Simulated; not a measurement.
# V_Ga-H (0) in a 80-atom cell of Ga2O3 (R-3c)

Wanted: the geometry of V_Ga-H at charge 0 in Ga2O3 (R-3c), and the states that it brings. We take a cell of 80 host atoms with 1 Ga taken out and 1 H put in.

Main program and level: unnamed code; plane-wave PAW DFT, PBEsol; relaxation and single points of a defect supercell.

**1. Set-up**

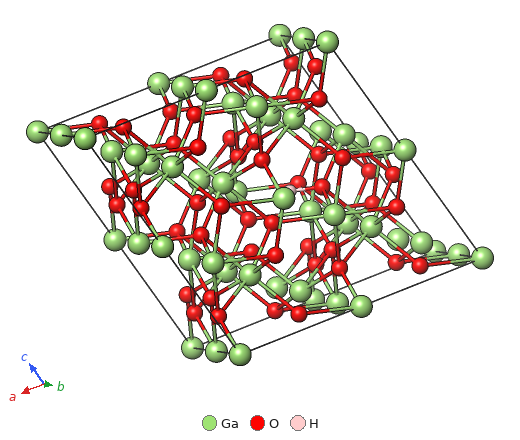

Start, viewed from a free direction; gallium green, oxygen red, hydrogen pink. Bonds to atoms that aren't drawn are left out. Some periodic images of atoms are drawn too.

The cell holds 80 atoms: 31 Ga, 48 O and 1 H. Its edges and angles: a = 10.665 Å, b = 10.665 Å, c = 10.665 Å, α = 55.9°, β = 55.9°, γ = 55.9°. It derives from Ga2O3 (space group R-3c). Nearest the centre at fractional (0.572, 0.572, 0.572): H80 at 0.93 Å, O57 at 1.93 Å, O35 at 1.93 Å, O66 at 1.93 Å, O68 at 2.08 Å, O39 at 2.08 Å, O60 at 2.08 Å, Ga73 at 2.84 Å.

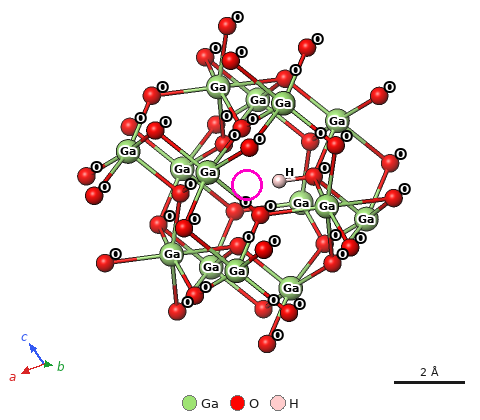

The atoms within 5 Å of the centre. A ring marks the centre wherever it is empty.

As a file:

```xyz
80
Lattice="5.0010 2.8873 8.9658 -5.0010 2.8873 8.9658 0.0000 -5.7747 8.9658" Properties=species:S:1:pos:R:3 pbc="T T T"
Ga    0.0000    0.0000   11.5084
Ga    0.0000    0.0000    8.6647
Ga    0.0000    0.0000    1.9403
Ga    0.0000    0.0000    4.7840
O     0.7571    1.5760    5.6036
O     0.9863   -1.4437    5.6036
O    -1.7434   -0.1323    5.6036
O    -0.7571   -1.5760    7.8451
O     1.7434    0.1323    7.8451
O    -0.9863    1.4437    7.8451
Ga    0.0000   -2.8873   15.9913
Ga    0.0000   -2.8873   13.1476
Ga    0.0000   -2.8873    6.4232
Ga    0.0000   -2.8873    9.2670
O     0.7571   -1.3114   10.0866
O     0.9863   -4.3310   10.0866
O    -1.7434   -3.0197   10.0866
O    -0.7571   -4.4633   12.3280
O     1.7434   -2.7550   12.3280
O    -0.9863   -1.4437   12.3280
Ga   -2.5005    1.4437   15.9913
Ga   -2.5005    1.4437   13.1476
Ga   -2.5005    1.4437    6.4232
Ga   -2.5005    1.4437    9.2670
O    -1.7434    3.0197   10.0866
O    -1.5142    0.0000   10.0866
O    -4.2439    1.3114   10.0866
O    -3.2576   -0.1323   12.3280
O    -0.7571    1.5760   12.3280
O    -3.4868    2.8873   12.3280
Ga   -2.5005   -1.4437   20.4742
Ga   -2.5005   -1.4437   17.6305
Ga   -2.5005   -1.4437   10.9061
Ga   -2.5005   -1.4437   13.7499
O    -1.7434    0.1323   14.5695
O    -1.5142   -2.8873   14.5695
O    -4.2439   -1.5760   14.5695
O    -3.2576   -3.0197   16.8109
O    -0.7571   -1.3114   16.8109
O    -3.4868    0.0000   16.8109
Ga    2.5005    1.4437   15.9913
Ga    2.5005    1.4437   13.1476
Ga    2.5005    1.4437    6.4232
Ga    2.5005    1.4437    9.2670
O     3.2576    3.0197   10.0866
O     3.4868    0.0000   10.0866
O     0.7571    1.3114   10.0866
O     1.7434   -0.1323   12.3280
O     4.2439    1.5760   12.3280
O     1.5142    2.8873   12.3280
Ga    2.5005   -1.4437   20.4742
Ga    2.5005   -1.4437   17.6305
Ga    2.5005   -1.4437   10.9061
Ga    2.5005   -1.4437   13.7499
O     3.2576    0.1323   14.5695
O     3.4868   -2.8873   14.5695
O     0.7571   -1.5760   14.5695
O     1.7434   -3.0197   16.8109
O     4.2439   -1.3114   16.8109
O     1.5142    0.0000   16.8109
Ga    0.0000    2.8873   20.4742
Ga    0.0000    2.8873   17.6305
Ga    0.0000    2.8873   10.9061
Ga    0.0000    2.8873   13.7499
O     0.7571    4.4633   14.5695
O     0.9863    1.4437   14.5695
O    -1.7434    2.7550   14.5695
O    -0.7571    1.3114   16.8109
O     1.7434    3.0197   16.8109
O    -0.9863    4.3310   16.8109
Ga    0.0000    0.0000   24.9572
Ga    0.0000    0.0000   22.1134
Ga    0.0000    0.0000   18.2328
O     0.7571    1.5760   19.0524
O     0.9863   -1.4437   19.0524
O    -1.7434   -0.1323   19.0524
O    -0.7571   -1.5760   21.2938
O     1.7434    0.1323   21.2938
O    -0.9863    1.4437   21.2938
H    -0.8395    0.0629   14.9952
```

The host's dielectric constants go in as inputs: (4.48, 4.48, 4.34) for the electrons alone, (13.08, 13.08, 18.82) with the ions, from a response run on this crystal (DFPT, PBEsol) at that run's own cell.

The cell's shortest repeat is 10.0 Å.

The run is spin-polarised, with the moment locked to 2 μB.

**2. Geometry, PBEsol**

Each atom starts 0.05 Å or so off its site in a random direction. Forces are taken at one point at (¼, ¼, ¼). The moment is locked at 2 μB to get this spin state; other moments, where tried, are runs of their own.

Contents of q0_M2.relax/input.yaml:

```yaml
crystal:
  lattice:
    - [2.50051634, 1.4436738, 4.48291352]
    - [-2.50051634, 1.4436738, 4.48291352]
    - [0.0, -2.88734754, 4.48291354]
  atoms:
    - { symbol: Ga, position: [0.85572467, 0.85572467, 0.85572467] }
    - { symbol: Ga, position: [0.64427533, 0.64427533, 0.64427533] }
    - { symbol: Ga, position: [0.14427533, 0.14427533, 0.14427533] }
    - { symbol: Ga, position: [0.35572467, 0.35572467, 0.35572467] }
    - { symbol: O, position: [0.75, 0.4472156, 0.0527844] }
    - { symbol: O, position: [0.4472156, 0.0527844, 0.75] }
    - { symbol: O, position: [0.0527844, 0.75, 0.4472156] }
    - { symbol: O, position: [0.25, 0.5527844, 0.9472156] }
    - { symbol: O, position: [0.9472156, 0.25, 0.5527844] }
    - { symbol: O, position: [0.5527844, 0.9472156, 0.25] }
  supercell: [2, 2, 2]
  defects:
    - { vacancy: 72 }
    - { interstitial: { symbol: H, position: [0.477196, 0.645057, 0.550226] } }
basis:
  ecutwfc: 420
  xc_grid: 2
hamiltonian:
  xc: pbesol
  pseudopotentials: { kind: paw, paw: { folder: soft_1 }, xc_functional: pbe }
kpoints:
  mp_grid: { grid: [1, 1, 1], shift: [0.25, 0.25, 0.25] }
magnetization:
  spin_polarized: true
  initial_magnetization: 2
  spin_locking: { lock_magnetization: hard }
scf:
  occupations: { method: fixed }
  max_iter: 80
output:
  forces: true
  charged_corrections:
    epsilon: [4.48, 4.48, 4.34]
    static_epsilon: [13.08, 13.08, 18.82]
    defect_position: [0.572138, 0.572138, 0.572138]
relax:
  f_tol: 0.02
  max_steps: 80
  random_displacement: { amplitude: 0.05, seed: 124 }
checkpoint:
  write: "../q0_M2.relax.run"
  compress: false
  write_wavefunctions: true
  write_every: 100000
```

On the command line:

```
$ dft run input.yaml --threads 4 --pin off --max-ram 15073MiB --backend cpu --events-out ev --progress --plain --runs-dir out
```

Numbers of over 12 decimals in the logs are rounded to 6 here.

The log of the run:

```text
[... repeated set-up lines and file paths are left out, and long positions are rounded to six places ...]
Engine: dft, aarch64-unknown-linux-gnu
Pseudopotentials: kind: paw
Pseudopotential: Ga, paw, valence charge 13, recommended cutoff 420 eV (normal), soft_1/Ga.paw
Pseudopotential: O, paw, valence charge 6, recommended cutoff 420 eV (normal), soft_1/O.paw
Pseudopotential: H, paw, valence charge 1, recommended cutoff 420 eV (normal), soft_1/H.paw
Functional definition: PBEsol
  exchange = pbesol_x
  correlation = pbesol_c
Crystal: 80 atoms, lattice volume = 776.784 Å³
Basis set: ecut = 420 eV, 15215 PW (Γ), exchange–correlation on 144×144×144 points (8 copies of the dense FFT grid, shifted against one another)
Bands: 427, of which v1, the nominal top of the filled ones, is band 346 counted from 1 (345 counted from 0)
Symmetry: 1 space group operations
k-points: 1
Non-local potential: Ga, projectors of the file, l = 0: 2, l = 1: 2, l = 2: 3, l = 3: 1
Non-local potential: O, projectors of the file, l = 0: 2, l = 1: 2, l = 2: 1
Non-local potential: H, projectors of the file, l = 0: 2, l = 1: 1
PAW form: soft (Blöchl's): semilocal exchange-correlation on the pseudo side does not see the compensation charge
PAW frozen core: Ga, regenerated for the run's functional, and the local potential with it (the file was generated under x = pbe(κ = 0.804, μ = 0.219515), c = pbe(β = 0.066725))
PAW frozen core: O, regenerated for the run's functional, and the local potential with it (the file was generated under x = pbe(κ = 0.804, μ = 0.219515), c = pbe(β = 0.066725))
PAW one-centre angular grid: Ga, 590 points (default); XC on 64 Gauss nodes
PAW one-centre angular grid: O, 110 points (default); XC on 64 Gauss nodes
PAW one-centre angular grid: H, 110 points (default); XC on 64 Gauss nodes
Initial density: superposition of atomic densities (chi_scale 0.1, normalization cell, long waves kept (reshape's long-wave potential 0.35 eV rms))
Starting moments: Σ|m| = 2 μB on 80 of 80 sites
Initial wavefunctions: pseudopotential atomic-orbital guess
Functional: x = pbesol(κ = 0.804, μ = 0.123457), c = pbesol(β = 0.046)
SCF iter   1: F=—  HF=-143015.632144 eV  |F-HF|=—  |Δ(HF+E_count)|=         —  Δρ=6.63e-2 (↑5.82e-2 ↓6.63e-2)  dr2=5.54e1  dr2_m=1.14e0  M=2.000 μB ∫|m|=2.105 μB  β_m=0.30  ethr=3.10e-3  ⟨swp⟩=4.0  Hψ=2354  notcnv=0  defer=150
preconditioner: auto → Resta (q_TF=auto, 2.676 Å⁻¹)  ε∞=4.4  [insulator: Δε(μ)=0.170 eV  Ē_g=18.893 eV  n_scr=264 (ndim 8)  ℏωp=35.0 eV  f_vac=0.000  ε∞_Penn≈4.4]
spin=Collinear: Resta preconditioning applied to the charge; magnetization (m = ρ↑ − ρ↓) channel mixes plain (no charge-response kernel on spin).
SCF iter   2: F=—  HF=-143006.389136 eV  |F-HF|=—  |Δ(HF+E_count)|=    9.24e0  Δρ=4.77e-2 (↑3.95e-2 ↓4.77e-2)  dr2=2.94e1  dr2_m=9.97e-1  M=2.000 μB ∫|m|=2.110 μB  β_m=0.51  ethr=3.10e-3  ⟨swp⟩=3.0  Hψ=1532  notcnv=0  defer=158
SCF iter   3: F=—  HF=-143002.020370 eV  |F-HF|=—  |Δ(HF+E_count)|=    4.37e0  Δρ=3.59e-2 (↑2.09e-2 ↓3.59e-2)  dr2=1.79e1  dr2_m=1.04e0  M=2.000 μB ∫|m|=2.183 μB  β_m=0.55  ethr=3.10e-3  ⟨swp⟩=2.5  Hψ=1577  notcnv=0  defer=155
SCF iter   4: F=—  HF=-142998.205938 eV  |F-HF|=—  |Δ(HF+E_count)|=    3.81e0  Δρ=2.40e-2 (↑5.38e-3 ↓2.40e-2)  dr2=6.94e0  dr2_m=9.10e-1  M=2.000 μB ∫|m|=2.237 μB  β_m=0.54  ethr=2.59e-3  ⟨swp⟩=2.0  Hψ=1310  notcnv=0  defer=158
SCF iter   5: F=—  HF=-142998.110294 eV  |F-HF|=—  |Δ(HF+E_count)|=   9.56e-2  Δρ=2.28e-2 (↑4.49e-3 ↓2.28e-2)  dr2=7.08e0  dr2_m=7.72e-1  M=2.000 μB ∫|m|=2.243 μB  β_m=0.43  ethr=1.00e-3  ⟨swp⟩=2.5  Hψ=1531  notcnv=0  defer=158
SCF iter   6: F=—  HF=-142997.605535 eV  |F-HF|=—  |Δ(HF+E_count)|=   5.05e-1  Δρ=1.15e-2 (↑2.46e-3 ↓1.15e-2)  dr2=1.32e0  dr2_m=2.60e-1  M=2.000 μB ∫|m|=2.203 μB  β_m=0.67  ethr=1.00e-3  ⟨swp⟩=2.0  Hψ=1307  notcnv=0  defer=158
SCF iter   7: F=—  HF=-142997.682490 eV  |F-HF|=—  |Δ(HF+E_count)|=   7.70e-2  Δρ=1.67e-2 (↑2.27e-3 ↓1.67e-2)  dr2=3.27e0  dr2_m=4.18e-1  M=2.000 μB ∫|m|=2.233 μB  β_m=0.48  ethr=1.91e-4  ⟨swp⟩=2.0  Hψ=1419  notcnv=0  defer=158  recentre
SCF iter   8: F=—  HF=-142997.620575 eV  |F-HF|=—  |Δ(HF+E_count)|=   6.19e-2  Δρ=7.42e-3 (↑1.25e-3 ↓7.42e-3)  dr2=6.54e-1  dr2_m=8.71e-2  M=2.000 μB ∫|m|=2.204 μB  β_m=0.41  ethr=1.91e-4  ⟨swp⟩=2.0  Hψ=1128  notcnv=0  defer=158
SCF iter   9: F=—  HF=-142997.601192 eV  |F-HF|=—  |Δ(HF+E_count)|=   1.94e-2  Δρ=4.51e-3 (↑6.10e-4 ↓4.51e-3)  dr2=2.10e-1  dr2_m=3.59e-2  M=2.000 μB ∫|m|=2.206 μB  β_m=0.45  ethr=9.45e-5  ⟨swp⟩=2.0  Hψ=709  notcnv=0  defer=158
SCF iter  10: F=—  HF=-142997.598065 eV  |F-HF|=—  |Δ(HF+E_count)|=   3.13e-3  Δρ=5.58e-3 (↑3.36e-4 ↓5.58e-3)  dr2=3.27e-1  dr2_m=5.72e-2  M=2.000 μB ∫|m|=2.212 μB  β_m=0.73  ethr=3.04e-5  ⟨swp⟩=2.0  Hψ=1009  notcnv=0  defer=158
SCF iter  11: F=—  HF=-142997.607687 eV  |F-HF|=—  |Δ(HF+E_count)|=   9.62e-3  Δρ=5.08e-3 (↑7.57e-4 ↓5.08e-3)  dr2=3.01e-1  dr2_m=3.86e-2  M=2.000 μB ∫|m|=2.213 μB  β_m=0.49  ethr=3.04e-5  ⟨swp⟩=2.0  Hψ=1421  notcnv=0  defer=158
SCF iter  12: F=—  HF=-142997.595631 eV  |F-HF|=—  |Δ(HF+E_count)|=   1.21e-2  Δρ=2.92e-3 (↑2.48e-4 ↓2.92e-3)  dr2=9.23e-2  dr2_m=1.45e-2  M=2.000 μB ∫|m|=2.209 μB  β_m=0.47  ethr=3.04e-5  ⟨swp⟩=2.0  Hψ=716  notcnv=0  defer=157
SCF iter  13: F=—  HF=-142997.593819 eV  |F-HF|=—  |Δ(HF+E_count)|=   1.81e-3  Δρ=2.31e-3 (↑9.13e-5 ↓2.31e-3)  dr2=5.06e-2  dr2_m=9.34e-3  M=2.000 μB ∫|m|=2.204 μB  β_m=0.70  ethr=1.33e-5  ⟨swp⟩=1.5  Hψ=703  notcnv=0  defer=155
SCF iter  14: F=—  HF=-142997.593137 eV  |F-HF|=—  |Δ(HF+E_count)|=   6.82e-4  Δρ=7.10e-4 (↑1.31e-4 ↓7.10e-4)  dr2=5.10e-3  dr2_m=7.79e-4  M=2.000 μB ∫|m|=2.207 μB  β_m=0.56  ethr=7.32e-6  ⟨swp⟩=1.5  Hψ=703  notcnv=0  defer=155
SCF iter  15: F=—  HF=-142997.592509 eV  |F-HF|=—  |Δ(HF+E_count)|=   6.28e-4  Δρ=1.22e-3 (↑9.76e-5 ↓1.22e-3)  dr2=1.67e-2  dr2_m=2.51e-3  M=2.000 μB ∫|m|=2.209 μB  β_m=0.39  ethr=7.37e-7  ⟨swp⟩=2.0  Hψ=1382  notcnv=0  defer=154  recentre
SCF iter  16: F=—  HF=-142997.592137 eV  |F-HF|=—  |Δ(HF+E_count)|=   3.72e-4  Δρ=4.73e-4 (↑3.69e-5 ↓4.73e-4)  dr2=1.93e-3  dr2_m=4.04e-4  M=2.000 μB ∫|m|=2.206 μB  β_m=0.38  ethr=7.37e-7  ⟨swp⟩=2.0  Hψ=1301  notcnv=0  defer=153
SCF iter  17: F=—  HF=-142997.592130 eV  |F-HF|=—  |Δ(HF+E_count)|=   7.84e-6  Δρ=1.67e-4 (↑2.76e-5 ↓1.67e-4)  dr2=2.30e-4  dr2_m=4.88e-5  M=2.000 μB ∫|m|=2.207 μB  β_m=0.48  ethr=2.79e-7  ⟨swp⟩=1.5  Hψ=891  notcnv=0  defer=153
[...]
SCF iter  11: F=—  HF=-142999.741998 eV  |F-HF|=—  |Δ(HF+E_count)|=   7.22e-5  Δρ=6.65e-4 (↑1.45e-5 ↓6.65e-4)  dr2=4.49e-3  dr2_m=7.85e-4  M=2.000 μB ∫|m|=2.217 μB  β_m=0.35  ethr=3.64e-7  ⟨swp⟩=1.0  Hψ=701  notcnv=0  defer=153
SCF iter  12: F=—  HF=-142999.741976 eV  |F-HF|=—  |Δ(HF+E_count)|=   2.25e-5  Δρ=2.90e-4 (↑8.23e-6 ↓2.90e-4)  dr2=8.64e-4  dr2_m=1.51e-4  M=2.000 μB ∫|m|=2.217 μB  β_m=0.27  ethr=3.64e-7  ⟨swp⟩=1.0  Hψ=701  notcnv=0  defer=153
SCF iter  13: F=—  HF=-142999.741971 eV  |F-HF|=—  |Δ(HF+E_count)|=   5.29e-6  Δρ=7.72e-5 (↑7.02e-6 ↓7.72e-5)  dr2=5.31e-5  dr2_m=1.11e-5  M=2.000 μB ∫|m|=2.217 μB  β_m=0.35  ethr=1.25e-7  ⟨swp⟩=1.0  Hψ=701  notcnv=0  defer=153
SCF iter  14: F=—  HF=-142999.741132 eV  |F-HF|=—  |Δ(HF+E_count)|=   8.38e-4  Δρ=7.61e-5 (↑5.39e-6 ↓7.61e-5)  dr2=6.06e-5  dr2_m=1.03e-5  M=2.000 μB ∫|m|=2.217 μB  β_m=0.35  ethr=7.67e-9  ⟨swp⟩=2.0  Hψ=783  notcnv=0  defer=153
SCF iter  15: F=—  HF=-142999.741131 eV  |F-HF|=—  |Δ(HF+E_count)|=   6.40e-7  Δρ=3.06e-5 (↑3.82e-6 ↓3.06e-5)  dr2=8.96e-6  dr2_m=1.69e-6  M=2.000 μB ∫|m|=2.217 μB  β_m=0.41  ethr=7.67e-9  ⟨swp⟩=1.5  Hψ=702  notcnv=0  defer=153
SCF iter  16: F=—  HF=-142999.741131 eV  |F-HF|=—  |Δ(HF+E_count)|=   5.60e-8  Δρ=1.46e-5 (↑2.09e-6 ↓1.46e-5)  dr2=2.31e-6  dr2_m=3.65e-7  M=2.000 μB ∫|m|=2.217 μB  β_m=0.38  ethr=1.29e-9  ⟨swp⟩=2.0  Hψ=709  notcnv=0  defer=153
iter 17 did not close the SCF: its close was put off for a magnetic moment that had not settled (scf_convergence_deferred on its scf_iter line)
SCF iter  17: F=-142999.741131 eV  HF=-142999.741131 eV  |F-HF|=4.92e-8  |Δ(HF+E_count)|=   2.85e-8  Δρ=2.62e-6 (↑1.04e-6 ↓2.62e-6)  dr2=7.48e-8  dr2_m=1.20e-8  M=2.000 μB ∫|m|=2.217 μB  β_m=0.43  ethr=1.45e-11  ⟨swp⟩=2.5  Hψ=2269  notcnv=0
iter 18 did not close the SCF: its close was put off for a magnetic moment that had not settled (scf_convergence_deferred on its scf_iter line)
SCF iter  18: F=-142999.741131 eV  HF=-142999.741131 eV  |F-HF|=3.65e-8  |Δ(HF+E_count)|=  4.66e-10  Δρ=2.24e-6 (↑4.71e-7 ↓2.24e-6)  dr2=5.00e-8  dr2_m=8.86e-9  M=2.000 μB ∫|m|=2.217 μB  β_m=0.46  ethr=1.08e-11  ⟨swp⟩=1.0  Hψ=1564  notcnv=0
iter 19 did not close the SCF: its close was put off for a magnetic moment that had not settled (scf_convergence_deferred on its scf_iter line)
SCF iter  19: F=-142999.741131 eV  HF=-142999.741131 eV  |F-HF|=4.62e-8  |Δ(HF+E_count)|=  9.90e-10  Δρ=2.31e-6 (↑2.25e-7 ↓2.31e-6)  dr2=5.70e-8  dr2_m=9.07e-9  M=2.000 μB ∫|m|=2.217 μB  β_m=0.36  ethr=7.23e-12  ⟨swp⟩=1.0  Hψ=1563  notcnv=0
iter 20 did not close the SCF: its close was put off for a magnetic moment that had not settled (scf_convergence_deferred on its scf_iter line)
SCF iter  20: F=-142999.741131 eV  HF=-142999.741131 eV  |F-HF|=1.00e-8  |Δ(HF+E_count)|=  1.75e-10  Δρ=1.04e-6 (↑1.08e-7 ↓1.04e-6)  dr2=1.23e-8  dr2_m=1.83e-9  M=2.000 μB ∫|m|=2.217 μB  β_m=0.29  ethr=7.23e-12  ⟨swp⟩=1.0  Hψ=1563  notcnv=0
SCF iter  21: F=-142999.741131 eV  HF=-142999.741131 eV  |F-HF|=1.48e-9  |Δ(HF+E_count)|=  5.82e-11  Δρ=4.48e-7 (↑8.34e-8 ↓4.48e-7)  dr2=2.04e-9  dr2_m=3.48e-10  M=2.000 μB ∫|m|=2.217 μB  ethr=1.77e-12  ⟨swp⟩=1.0  Hψ=1563  notcnv=0
SCF 8 converged in 21 iterations: F = -142999.741131 eV  dr2 = 2.04e-9
relax step   8: F+E_penalty+E_count = -142999.74113135 eV  Δ(F+E_penalty+E_count) = -8.812e-5 eV  max|allowed force component| = 1.538e-2 eV/Å  Δτ_max = 0.0073 Å  (21 SCF iters, accepted)
NSCF: frozen V_eff on 1 k-points
the band table was solved once a step of the walk had ended and its energy, with any forces and stress, was formed, with the checks that follow a solve (3265 applications of the Hamiltonian). They found nothing against the state; [...]
SCF converged after 21 iterations
Stability checked in part: among states of this total moment the steps that led to this state did not find it unstable. No probe was made; neither looks for a lower state of another moment (fixed_total_moment; see scf.lower_state_search)
Magnetization: 2.0000 μB (347.0000 up, 345.0000 down)
Absolute magnetization: 2.2152 μB (∫|ρ↑−ρ↓|, with the PAW one-centre terms)
Spin contamination: 0.0046 ħ² per cell (⟨S²⟩ above its minimum at these occupations)
Per-site moments (μB) at R_I (Å): [(-8.25692384230369e-5, 0.796210), (0.000331748, 0.794102), (-2.6149379096446448e-5, 0.793733), [... 77 left out ...]
Free energy (F): -142999.741131 eV
Harris-Foulkes:  -142999.741131 eV  (|F-HF|=1.48e-9)
Internal energy: -142999.741131 eV  (E = F + TS)
E sigma→0 (E₀):  -142999.741131 eV
Fermi energy:    8.742028 (↑ 8.527927, ↓ 8.742028) eV
--- Per-component energies (eV) ---
  E_band       = -263.113926
  E_kinetic    = 11596.816869
  E_local      = -51844.954250  (includes V_loc(G=0)·N_el)
  E_nonlocal   = -121.139653
  E_hartree    = 30712.342420
  E_xc         = -5309.996176
  E_vxc        = -6064.806069  (∫ρ·V_xc dr)
  E_paw        = -68370.700170  (= ΣΔE_a)
  E_vpaw       = -15253.746633  (= ΣTr[D̂ρ^β])
  E_aug_tail   = 0.030736  (compensation charges beyond the density's cutoff)
  E_ewald      = -59690.587079
  E_core_change = 28.446172  (= ΣΔE_core)
  E_smearing   = -0.000000  (= −TS)
  E_closure    = -0.000000  (closes the sum)
  Σ components = -142999.741131   (vs F -142999.741131, Δ=0.00e0)
--- Forces (eV/Å), atoms counted from 1 ---
  atom   1  Ga    -0.00479218    -0.01333925    -0.00407442
  atom   2  Ga    -0.01113621     0.00214621    -0.00580772
  [... 8 atoms left out ...]
  atom  11  Ga    -0.00766258     0.00811260     0.00373155
  [... 23 atoms left out ...]
  atom  35  O     -0.00589871     0.00368546     0.00605269
  [... 3 atoms left out ...]
  atom  39  O     -0.00112335    -0.00089544     0.00339491
  [... 1 atom left out ...]
  atom  41  Ga    -0.00470536     0.00494077     0.00561809
  [... 15 atoms left out ...]
  atom  57  O     -0.00010387    -0.00895130    -0.00110428
  [... 2 atoms left out ...]
  atom  60  O     -0.00037318     0.00366290    -0.00059179
  [... 5 atoms left out ...]
  atom  66  O     -0.00587938    -0.00957853     0.00102174
  [... 1 atom left out ...]
  atom  68  O      0.00071392     0.00100333    -0.00207616
  [... 4 atoms left out ...]
  atom  73  Ga     0.00621114     0.00152498    -0.00679642
  [... 6 atoms left out ...]
  atom  80  H      0.00299916    -0.00350989    -0.00154235
  max |Σ_I F_I| component: 3.11e-5 eV/Å
--- Band table (eV) ---
  k-point 0 ↑: bands = ["-10.3399", "-10.0294", "-9.7040", "-9.4375", [... 419 left out ...] "20.4044", "20.4905", "20.5642", "20.6821"]
  k-point 0 ↓: bands = ["-10.3147", "-10.0071", "-9.6629", "-9.4141", [... 419 left out ...] "20.4178", "20.5023", "20.5805", "20.6957"]
--- Relaxed structure (8 steps of the walk, 8 accepted, 0 SCFs on fresh bases) ---
  F+E_penalty+E_count = -142999.74113135 eV   max|allowed force component| = 1.538e-2 eV/Å
  atoms:
    - { symbol: Ga, position: [0.426873, 0.428238, 0.427648] }
    - { symbol: Ga, position: [0.319167, 0.323358, 0.321129] }
    [... 8 atoms left out ...]
    - { symbol: Ga, position: [0.431325, 0.435429, 0.917165] }
    [... 23 atoms left out ...]
    - { symbol: O, position: [0.371241, 0.723710, 0.530581] }
    [... 3 atoms left out ...]
    - { symbol: O, position: [0.470142, 0.631059, 0.789097] }
    [... 1 atom left out ...]
    - { symbol: Ga, position: [0.914822, 0.432415, 0.434251] }
    [... 15 atoms left out ...]
    - { symbol: O, position: [0.520839, 0.365610, 0.735496] }
    [... 2 atoms left out ...]
    - { symbol: O, position: [0.787856, 0.470083, 0.631944] }
    [... 5 atoms left out ...]
    - { symbol: O, position: [0.733524, 0.521678, 0.366135] }
    [... 1 atom left out ...]
    - { symbol: O, position: [0.629199, 0.788567, 0.470648] }
    [... 4 atoms left out ...]
    - { symbol: Ga, position: [0.671702, 0.675458, 0.673936] }
    [... 6 atoms left out ...]
    - { symbol: H, position: [0.467528, 0.623759, 0.543240] }
```

Run time: 11 min. Hardware: 4 threads of Arm Neoverse V1, shared host; peak memory 3.9 GiB.

(Part 1 of 2 ends here.)

[Logs are printed without paths, hosts, clocks, repeated set-up lines and the standing remarks that a program may print on its own settings, such as how far it seeks lower states.]

[Hosts, paths, dates, database ids (printed as entryN), source tags and the programs' standing remarks are cut or masked in the printed files.]

[A defect's name tells the site on which it was built; relaxed atoms can leave that site.]

[For some hosts the program warned that the k-mesh of the response run may be too coarse for force constants and the static dielectric constant; such warnings are not shown here.]
